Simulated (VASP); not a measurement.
# Which magnetic order does CrCl3 take?, part 2 of 6

Aim: compare collinear orders of CrCl3. The start is a computed cell from the Materials Project.

VASP 6.6.1, plane waves and PAW; the level of theory is named at each step.

Still holding for the runs below: The magnetic state follows from one typed start and may not be the lowest.

So far, largest spin moment in the PAW sphere (μB): step 2 (magnetic order, 8 atoms, start order ferro) 3.02.

## (3) Magnetic order, 16 atoms, start order antiferro q=(0,1/2,1/2)

This step: PBE, DFT+U (Cr d 3.5 eV), spin-polarised, from moments of both signs; plane waves and PAW (Cr_pv, Cl) (VASP 6.6.1).

System of this step: CrCl3. Symmetry: R-3, No. 148, trigonal system. Conventional cell: a = 5.996 Å, b = 5.996 Å, c = 17.885 Å, α = 90.00°, β = 90.00°, γ = 120.00°. Cr has 6 Cl at 2.35 Å nearest. Nearest to Cl lie 2 Cr at 2.35 Å. Cl has 2 Cr at 2.35 Å nearest. Cl has 2 Cr at 2.35 Å nearest. Farther neighbours and most contacts between anions are not listed.

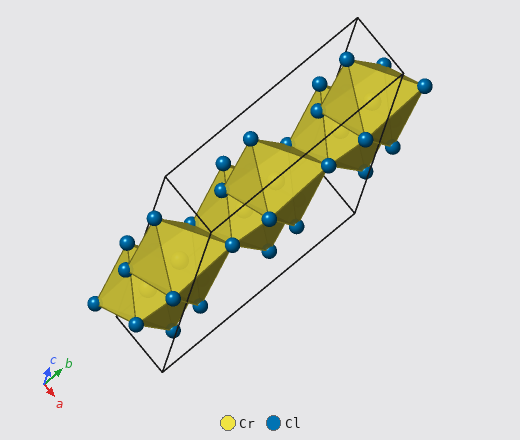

The cell of this step (chromium yellow, chlorine blue). Some periodic images of atoms are drawn too.

The input, INCAR:

```
SYSTEM = CrCl3
PREC = Normal
ENCUT = 350
EDIFF = 1E-06
NELM = 150
ISMEAR = -1
SIGMA = 0.1
LREAL = .FALSE.
ALGO = Normal
GGA = PE
NBANDS = 84
ISPIN = 2
MAGMOM = 3 -3 -3 3 0 0 0 0 0 0 0 0 0 0 0 0
LDAU = .TRUE.
LDAUTYPE = 2
LDAUL = 2 -1
LDAUU = 3.5 0
LDAUJ = 0 0
LDAUPRINT = 1
LASPH = .TRUE.
LMAXMIX = 4
LORBIT = 11
LWAVE = .FALSE.
LCHARG = .TRUE.
KPAR = 4
AMIX = 0.2
BMIX = 1E-04
AMIX_MAG = 0.8
BMIX_MAG = 1E-04
```

The input, POSCAR:

```
CrCl3
1.0
    2.9980550308      1.7309278791      5.9617363935
   -5.9961100616      3.4618557582     11.9234727870
   -2.9980550308     -1.7309278791     11.9234727870
Cr Cl
4 12
Direct
    0.3334694100      0.0000000000      0.3334694100
    0.3334694100      0.5000000000      0.3334694100
    0.6665305900      0.0000000000      0.6665305900
    0.6665305900      0.5000000000      0.6665305900
    0.7189922000      0.8218606200      0.4306540800
    0.7189922000      0.3218606200      0.4306540800
    0.9256246800      0.1441690600      0.2810078000
    0.9256246800      0.6441690600      0.2810078000
    0.0743753200      0.8558309400      0.7189922000
    0.0743753200      0.3558309400      0.7189922000
    0.5693459200      0.6776915600      0.9256246800
    0.5693459200      0.1776915600      0.9256246800
    0.2810078000      0.1781393800      0.5693459200
    0.2810078000      0.6781393800      0.5693459200
    0.4306540800      0.3223084400      0.0743753200
    0.4306540800      0.8223084400      0.0743753200
```

The input, KPOINTS:

```
Automatic mesh
0
Gamma
6 3 6
0 0 0
```

The projector-augmented-wave data sets are Cr_pv and Cl (PBE family, release 64).

Started as:

```
$ mpirun -np 4 vasp_std
```

Output:

```text
[banner, memory and clock lines left out]
running    4 mpi-ranks, on    1 nodes
 distrk:  each k-point on    1 cores,    4 groups
 distr:  one band on    1 cores,    1 groups

 POSCAR found type information on POSCAR CrCl
 POSCAR found :  2 types and      16 ions
 LDA part: xc-table for (Slater+PW92), standard interpolation
|                                                                             |
|           W    W    AA    RRRRR   N    N  II  N    N   GGGG   !!!           |
|           W    W   A  A   R    R  NN   N  II  NN   N  G    G  !!!           |
|           W    W  A    A  R    R  N N  N  II  N N  N  G       !!!           |
|           W WW W  AAAAAA  RRRRR   N  N N  II  N  N N  G  GGG   !            |
|           WW  WW  A    A  R   R   N   NN  II  N   NN  G    G                |
|           W    W  A    A  R    R  N    N  II  N    N   GGGG   !!!           |
|                                                                             |
|     Your reciprocal lattice and k-lattice belong to different lattice       |
|     classes:                                                                |
|                                                                             |
|        The reciprocal lattice is simple monoclinic,                         |
|        whereas your k-lattice is rhombohedral (trigonal).                   |
|                                                                             |
|     Results are often still useful ...                                      |
|                                                                             |

 POSCAR, INCAR and KPOINTS ok, starting setup
 FFT: planning ... GRIDC
 FFT: planning ... GRID_SOFT
 FFT: planning ... GRID
 WAVECAR not read
 entering main loop
       N       E                     dE             d eps       ncg     rms          rms(c)
DAV:   1     0.113311377682E+04    0.11331E+04   -0.54602E+04 22032   0.109E+03
DAV:   2     0.516426955523E+02   -0.10815E+04   -0.10239E+04 22700   0.316E+02
DAV:   3    -0.699096566737E+02   -0.12155E+03   -0.12008E+03 21216   0.112E+02
DAV:   4    -0.731473256571E+02   -0.32377E+01   -0.32310E+01 21432   0.198E+01
DAV:   5    -0.732466825910E+02   -0.99357E-01   -0.99328E-01 24636   0.344E+00    0.291E+01
DAV:   6    -0.694077445605E+02    0.38389E+01   -0.31573E+01 24156   0.280E+01    0.194E+01
DAV:   7    -0.701008584409E+02   -0.69311E+00   -0.35256E+00 22736   0.845E+00    0.156E+01
DAV:   8    -0.702824480256E+02   -0.18159E+00   -0.11385E+00 21672   0.441E+00    0.931E+00
DAV:   9    -0.704116430224E+02   -0.12919E+00   -0.47302E-01 24776   0.613E+00    0.539E+00
DAV:  10    -0.704594322600E+02   -0.47789E-01   -0.16765E-01 21756   0.344E+00    0.990E-01
DAV:  11    -0.704532545092E+02    0.61778E-02   -0.26819E-02 19696   0.629E-01    0.821E-01
DAV:  12    -0.704507147984E+02    0.25397E-02   -0.15765E-02 20608   0.370E-01    0.615E-01
DAV:  13    -0.704506154013E+02    0.99397E-04   -0.29023E-03 20976   0.247E-01    0.262E-01
DAV:  14    -0.704504889070E+02    0.12649E-03   -0.12648E-03 23048   0.242E-01    0.104E-01
DAV:  15    -0.704505733994E+02   -0.84492E-04   -0.28373E-04 21816   0.656E-02    0.423E-02
DAV:  16    -0.704505661425E+02    0.72570E-05   -0.32721E-05 20568   0.237E-02    0.254E-02
DAV:  17    -0.704505761068E+02   -0.99643E-05   -0.20667E-05 21636   0.281E-02    0.283E-02
DAV:  18    -0.704505755845E+02    0.52220E-06   -0.55118E-06 17968   0.106E-02
   1 F= -.70450576E+02 E0= -.70450572E+02  d E =-.640932E-05  mag=     0.0000
```

Wall time 14 min (4 MPI ranks of AMD EPYC 7R43, shared host); peak memory 5.2 GiB.

Parts of OUTCAR (step 3):

```text
  LATTYP: Found a simple monoclinic cell.
 ALAT       =     6.8939644702
 B/A-ratio  =     0.8697622518
 C/A-ratio  =     1.3253250072
 COS(beta)  =    -0.1837387991

 Subroutine GETGRP returns: Found  2 space group operations
 (whereof  2 operations were pure point group operations)

The static configuration has the point symmetry S_2 .

 Found     56 irreducible k-points:

   k-points           NKPTS =     56   k-points in BZ     NKDIM =     56   number of bands    NBANDS=     84

   dimension x,y,z NGX =    32 NGY =   64 NGZ =   60
   dimension x,y,z NGXF=    64 NGYF=  128 NGZF=  120

   ENCUT  =  350.0 eV  25.72 Ry    5.07 a.u.  10.52 21.03 18.94*2*pi/ulx,y,z

   NELECT =     132.0000    total number of electrons

atom =   1  type =  1  l = 2

 onsite density matrix

spin component  1

  0.7311  0.2866  0.0003 -0.0008 -0.0012
  0.2866  0.5313 -0.0014  0.0007  0.0015
  0.0003 -0.0014  0.9338  0.0009  0.0003
 -0.0008  0.0007  0.0009  0.5323 -0.2853
 -0.0012  0.0015  0.0003 -0.2853  0.7324

spin component  2

  0.0918 -0.0739  0.0005  0.0004  0.0002
 -0.0739  0.1424  0.0002 -0.0005 -0.0006
  0.0005  0.0002  0.0354 -0.0001  0.0003
  0.0004 -0.0005 -0.0001  0.1418  0.0732
  0.0002 -0.0006  0.0003  0.0732  0.0915

 occupancies and eigenvectors

  o =  0.0353  v =  0.0000  0.0000  0.0000  0.0000  0.0000 -0.1188 -0.0838  0.9856  0.0494 -0.0708      0.0000  0.0000  0.0000  0.0000  0.0000  0.0000  0.0000  0.0000  0.0000  0.0000
  o =  0.0390  v =  0.0000  0.0000  0.0000  0.0000  0.0000  0.6969  0.4987  0.1690 -0.2827  0.3964      0.0000  0.0000  0.0000  0.0000  0.0000  0.0000  0.0000  0.0000  0.0000  0.0000
  o =  0.0393  v =  0.0000  0.0000  0.0000  0.0000  0.0000  0.4027  0.2869 -0.0032  0.5053 -0.7072      0.0000  0.0000  0.0000  0.0000  0.0000  0.0000  0.0000  0.0000  0.0000  0.0000
  o =  0.1936  v =  0.0000  0.0000  0.0000  0.0000  0.0000  0.2866 -0.4003 -0.0003 -0.7086 -0.5055      0.0000  0.0000  0.0000  0.0000  0.0000  0.0000  0.0000  0.0000  0.0000  0.0000
  o =  0.1957  v =  0.0000  0.0000  0.0000  0.0000  0.0000 -0.5059  0.7083 -0.0013 -0.4002 -0.2867      0.0000  0.0000  0.0000  0.0000  0.0000  0.0000  0.0000  0.0000  0.0000  0.0000
  o =  0.3266  v =  0.5033 -0.7080 -0.0026  0.4033  0.2876  0.0000  0.0000  0.0000  0.0000  0.0000      0.0000  0.0000  0.0000  0.0000  0.0000  0.0000  0.0000  0.0000  0.0000  0.0000
  o =  0.3312  v = -0.2866  0.4041 -0.0002  0.7090  0.5018  0.0000  0.0000  0.0000  0.0000  0.0000      0.0000  0.0000  0.0000  0.0000  0.0000  0.0000  0.0000  0.0000  0.0000  0.0000
  o =  0.9335  v =  0.3171  0.2233  0.8977 -0.1202  0.1714  0.0000  0.0000  0.0000  0.0000  0.0000      0.0000  0.0000  0.0000  0.0000  0.0000  0.0000  0.0000  0.0000  0.0000  0.0000
  o =  0.9346  v =  0.4076  0.2880 -0.0135  0.5010 -0.7070  0.0000  0.0000  0.0000  0.0000  0.0000      0.0000  0.0000  0.0000  0.0000  0.0000  0.0000  0.0000  0.0000  0.0000  0.0000
  o =  0.9350  v = -0.6308 -0.4502  0.4405  0.2630 -0.3691  0.0000  0.0000  0.0000  0.0000  0.0000      0.0000  0.0000  0.0000  0.0000  0.0000  0.0000  0.0000  0.0000  0.0000  0.0000

atom =   2  type =  1  l = 2

 onsite density matrix

spin component  1

spin component  2

 occupancies and eigenvectors

  o =  0.0353  v = -0.1188 -0.0838  0.9856  0.0494 -0.0708  0.0000  0.0000  0.0000  0.0000  0.0000      0.0000  0.0000  0.0000  0.0000  0.0000  0.0000  0.0000  0.0000  0.0000  0.0000
  o =  0.0390  v =  0.6969  0.4987  0.1690 -0.2827  0.3964  0.0000  0.0000  0.0000  0.0000  0.0000      0.0000  0.0000  0.0000  0.0000  0.0000  0.0000  0.0000  0.0000  0.0000  0.0000
  o =  0.0393  v =  0.4027  0.2869 -0.0032  0.5053 -0.7072  0.0000  0.0000  0.0000  0.0000  0.0000      0.0000  0.0000  0.0000  0.0000  0.0000  0.0000  0.0000  0.0000  0.0000  0.0000
  o =  0.1936  v =  0.2866 -0.4003 -0.0003 -0.7086 -0.5055  0.0000  0.0000  0.0000  0.0000  0.0000      0.0000  0.0000  0.0000  0.0000  0.0000  0.0000  0.0000  0.0000  0.0000  0.0000
  o =  0.1957  v = -0.5059  0.7083 -0.0013 -0.4002 -0.2867  0.0000  0.0000  0.0000  0.0000  0.0000      0.0000  0.0000  0.0000  0.0000  0.0000  0.0000  0.0000  0.0000  0.0000  0.0000
  o =  0.3266  v =  0.0000  0.0000  0.0000  0.0000  0.0000  0.5033 -0.7080 -0.0026  0.4033  0.2876      0.0000  0.0000  0.0000  0.0000  0.0000  0.0000  0.0000  0.0000  0.0000  0.0000
  o =  0.3312  v =  0.0000  0.0000  0.0000  0.0000  0.0000 -0.2866  0.4041 -0.0002  0.7090  0.5018      0.0000  0.0000  0.0000  0.0000  0.0000  0.0000  0.0000  0.0000  0.0000  0.0000
  o =  0.9335  v =  0.0000  0.0000  0.0000  0.0000  0.0000  0.3171  0.2233  0.8977 -0.1202  0.1714      0.0000  0.0000  0.0000  0.0000  0.0000  0.0000  0.0000  0.0000  0.0000  0.0000
  o =  0.9346  v =  0.0000  0.0000  0.0000  0.0000  0.0000  0.4076  0.2880 -0.0135  0.5010 -0.7070      0.0000  0.0000  0.0000  0.0000  0.0000  0.0000  0.0000  0.0000  0.0000  0.0000
  o =  0.9350  v =  0.0000  0.0000  0.0000  0.0000  0.0000 -0.6308 -0.4502  0.4405  0.2630 -0.3691      0.0000  0.0000  0.0000  0.0000  0.0000  0.0000  0.0000  0.0000  0.0000  0.0000

atom =   3  type =  1  l = 2

 onsite density matrix

spin component  1

spin component  2

 occupancies and eigenvectors

atom =   4  type =  1  l = 2

 onsite density matrix

spin component  1

spin component  2

 occupancies and eigenvectors

 E-fermi :   2.1941

 spin component 1
 k-point     1 :       0.0000    0.0000    0.0000
  band No.  band energies     occupation
    ...
     62       0.5053      1.00000
     63       0.5441      1.00000
     64       0.6682      1.00000
     65       0.7092      1.00000
     66       0.7328      1.00000
     67       3.6839      0.00000
     68       3.7177      0.00000
     69       3.7657      0.00000
     70       3.8089      0.00000
     71       5.0096      0.00000
    ...

 k-point     2 :       0.1667   -0.0000    0.0000
  band No.  band energies     occupation
    ...
     62       0.5118      1.00000
     63       0.5443      1.00000
     64       0.5852      1.00000
     65       0.6569      1.00000
     66       0.7123      1.00000
     67       3.6792      0.00000
     68       3.7162      0.00000
     69       3.7428      0.00000
     70       3.8197      0.00000
     71       5.0148      0.00000
    ...

 k-point     3 :       0.3333   -0.0000    0.0000
  band No.  band energies     occupation
    ...
     62       0.4336      1.00000
     63       0.5313      1.00000
     64       0.6002      1.00000
     65       0.6602      1.00000
     66       0.7408      1.00000
     67       3.6650      0.00000
     68       3.6955      0.00000
     69       3.7694      0.00000
     70       3.8039      0.00000
     71       5.0278      0.00000
    ...

 k-point     4 :       0.5000   -0.0000    0.0000
  band No.  band energies     occupation
    ...
     62       0.4398      1.00000
     63       0.5399      1.00000
     64       0.6607      1.00000
     65       0.6940      1.00000
     66       0.7299      1.00000
     67       3.6495      0.00000
     68       3.7042      0.00000
     69       3.7527      0.00000
     70       3.8219      0.00000
     71       5.0358      0.00000
    ...

  Total        6.9721770      7.0898494      6.5603176     -0.1080505     -0.0184676      0.0049435
  in kB       30.0889059     30.5967292     28.3114988     -0.4662991     -0.0796980      0.0213340
  external PRESSURE =      29.6657113 kB  Pullay stress =       0.0000000 kB

  energy-cutoff  :      350.00
  volume of cell :      371.26
      direct lattice vectors                 reciprocal lattice vectors
     2.998055031  1.730927879  5.961736393     0.166774791  0.096287470  0.055912122
    -5.996110062  3.461855758 11.923472787    -0.083387395  0.144431205  0.000000000
    -2.998055031 -1.730927879 11.923472787     0.000000000 -0.192574941  0.055912122

 POSITION                                       TOTAL-FORCE (eV/Angst)
 -----------------------------------------------------------------------------------
      0.00000      0.00000      5.96417        -0.005546     -0.002651     -0.015668
     -2.99806      1.73093     11.92591        -0.005546     -0.002651     -0.015668
      0.00000      0.00000     11.92104         0.005546      0.002651      0.015668
     -2.99806      1.73093     17.88278         0.005546      0.002651      0.015668
     -4.06351      3.34426     19.22077         0.077493      0.144751      0.268399
     -1.06546      1.61333     13.25903         0.077493      0.144751      0.268399
      1.06814      1.61488     10.58792        -0.087288      0.163558     -0.290846
     -1.92991      3.34581     16.54965        -0.087288      0.163558     -0.290846
     -7.06425      1.84698     19.22077         0.087288     -0.163558      0.290846
     -4.06620      0.11605     13.25903         0.087288     -0.163558      0.290846
     -5.13166      1.72938     22.51139         0.163412     -0.016445     -0.267453
     -2.13360     -0.00155     16.54965         0.163412     -0.016445     -0.267453
     -1.93260      0.11760     10.58792        -0.077493     -0.144751     -0.268399
     -4.93065      1.84853     16.54965        -0.077493     -0.144751     -0.268399
     -0.86445      1.73248      7.29729        -0.163412      0.016445      0.267453
     -3.86251      3.46341     13.25903        -0.163412      0.016445      0.267453
 -----------------------------------------------------------------------------------
    total drift:                               -0.000000      0.000000     -0.000000

  FREE ENERGIE OF THE ION-ELECTRON SYSTEM (eV)
  ---------------------------------------------------
  free  energy   TOTEN  =       -70.4505755845 eV

  energy  without entropy=      -70.4505691752  energy(sigma->0) =      -70.45057238

 total charge
# of ion       s       p       d       tot
------------------------------------------
    1        0.273   6.279   3.939  10.491
    2        0.273   6.279   3.939  10.491
    3        0.273   6.279   3.939  10.491
    4        0.273   6.279   3.939  10.491
    5        1.604   3.531   0.000   5.135
    6        1.604   3.531   0.000   5.135
    7        1.604   3.532   0.000   5.136
    8        1.604   3.532   0.000   5.136
    9        1.604   3.532   0.000   5.136
   10        1.604   3.532   0.000   5.136
   11        1.604   3.531   0.000   5.135
   12        1.604   3.531   0.000   5.135
   13        1.604   3.531   0.000   5.135
   14        1.604   3.531   0.000   5.135
   15        1.604   3.531   0.000   5.135
   16        1.604   3.531   0.000   5.135
--------------------------------------------------
tot         20.338  67.491  15.757 103.587

 magnetization (x)
# of ion       s       p       d       tot
------------------------------------------
    1        0.028   0.031   2.951   3.010
    2       -0.028  -0.031  -2.951  -3.010
    3       -0.028  -0.031  -2.951  -3.010
    4        0.028   0.031   2.951   3.010
    5       -0.001  -0.048   0.000  -0.049
    6        0.001   0.048   0.000   0.049
    7        0.000  -0.000   0.000  -0.000
    8       -0.000   0.000   0.000   0.000
    9       -0.000   0.000   0.000   0.000
   10        0.000  -0.000   0.000  -0.000
   11        0.001   0.048   0.000   0.049
   12       -0.001  -0.048   0.000  -0.049
   13        0.001   0.048   0.000   0.049
   14       -0.001  -0.048   0.000  -0.049
   15       -0.001  -0.048   0.000  -0.049
   16        0.001   0.048   0.000   0.049
--------------------------------------------------
tot          0.000   0.000   0.000   0.000

[... 6 further parts left out ...]
```

This step gave:

- electrons: 132
- free energy (TOTEN): -70.4506 eV
- Fermi energy: 2.194 eV
- gap on the k-mesh: 2.819 eV
- least direct gap on the k-mesh: 2.847 eV

Spin moment in the PAW sphere by atom:

| atom | spin moment in the PAW sphere (μB) |
| --- | --- |
| Cr1 | 3.01 |
| Cr2 | -3.01 |
| Cr3 | -3.01 |
| Cr4 | 3.01 |
| Cl5 | -0.05 |
| Cl6 | 0.05 |
| Cl7 | 0.00 |
| Cl8 | 0.00 |
| Cl9 | 0.00 |
| Cl10 | 0.00 |
| Cl11 | 0.05 |
| Cl12 | -0.05 |
| Cl13 | 0.05 |
| Cl14 | -0.05 |
| Cl15 | -0.05 |
| Cl16 | 0.05 |

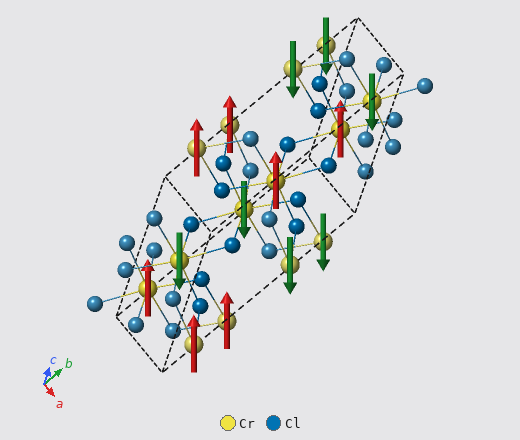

Spin moment in the PAW sphere as arrows, the longest 3.01 μB. Up and down stand for the sign. Arrows give size and sign along the axis of quantisation, drawn up and down the page. The two directions have two colours. Some periodic images of atoms are drawn too.

Force by atom:

| atom | x (eV/Å) | y (eV/Å) | z (eV/Å) | size |
| --- | --- | --- | --- | --- |
| Cr1 | -0.006 | -0.003 | -0.016 | 0.017 |
| Cr2 | -0.006 | -0.003 | -0.016 | 0.017 |
| Cr3 | 0.006 | 0.003 | 0.016 | 0.017 |
| Cr4 | 0.006 | 0.003 | 0.016 | 0.017 |
| Cl5 | 0.077 | 0.145 | 0.268 | 0.315 |
| Cl6 | 0.077 | 0.145 | 0.268 | 0.315 |
| Cl7 | -0.087 | 0.164 | -0.291 | 0.345 |
| Cl8 | -0.087 | 0.164 | -0.291 | 0.345 |
| Cl9 | 0.087 | -0.164 | 0.291 | 0.345 |
| Cl10 | 0.087 | -0.164 | 0.291 | 0.345 |
| Cl11 | 0.163 | -0.016 | -0.267 | 0.314 |
| Cl12 | 0.163 | -0.016 | -0.267 | 0.314 |
| Cl13 | -0.077 | -0.145 | -0.268 | 0.315 |
| Cl14 | -0.077 | -0.145 | -0.268 | 0.315 |
| Cl15 | -0.163 | 0.016 | 0.267 | 0.314 |
| Cl16 | -0.163 | 0.016 | 0.267 | 0.314 |

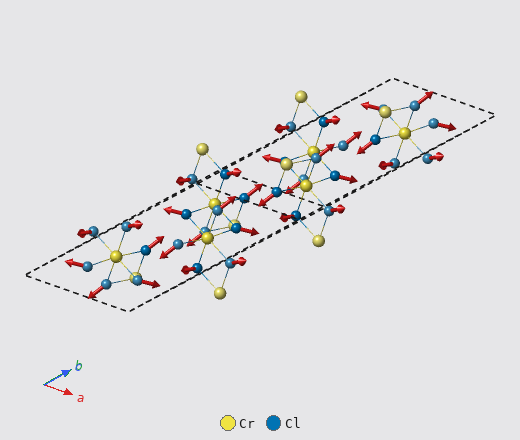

Force as arrows, the longest 0.345 eV/Å. Some periodic images of atoms are drawn too.

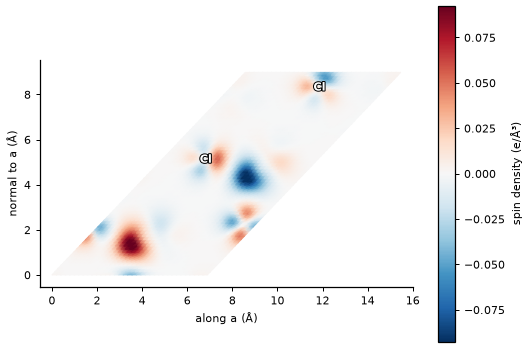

Spin density in the ac plane at fractional y = 0.178, with atoms of Cl within 0.2 Å of it.

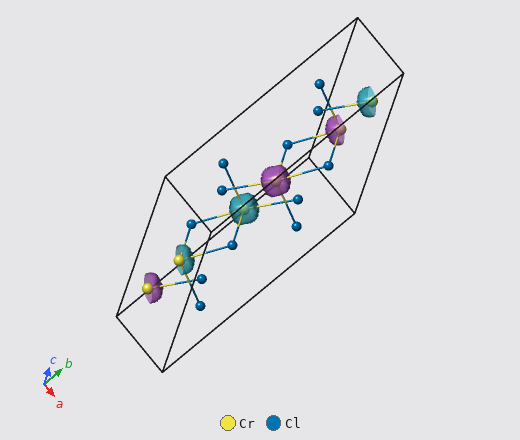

Surfaces of spin density = ±0.93 e/Å³, which hold about 50 % of the integral of its size. The two colours are the two signs.

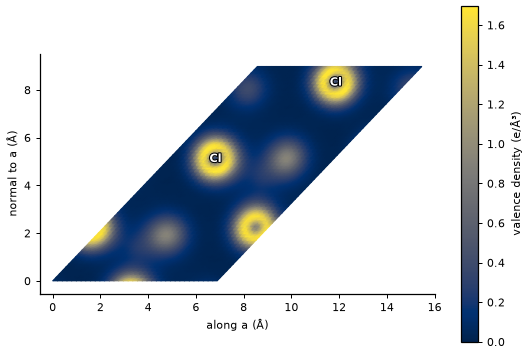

Valence density in the ac plane at fractional y = 0.178, with atoms of Cl within 0.2 Å of it. It is the smooth field of the valence electrons, not physical close to the nuclei.

The largest moment at the end is 3.01 μB, and the moments of the cell sum to 0.00 μB.

[end of part 2 of 6]

[Lines on the potential files, build, host, timing and source positions are cut from VASP's logs without a mark.]

[Logs are printed without paths, hosts, clocks, repeated set-up lines and the standing remarks that a program may print on its own settings, such as how far it seeks lower states.]

[Hosts, paths, dates, database ids (printed as entryN), source tags and the programs' standing remarks are cut or masked in the printed files.]

[Runs that stopped without an error message from VASP are left out.]

[In band tables of VASP the shares of atoms and orbitals are scaled to a sum of 1 inside the atoms' spheres.]
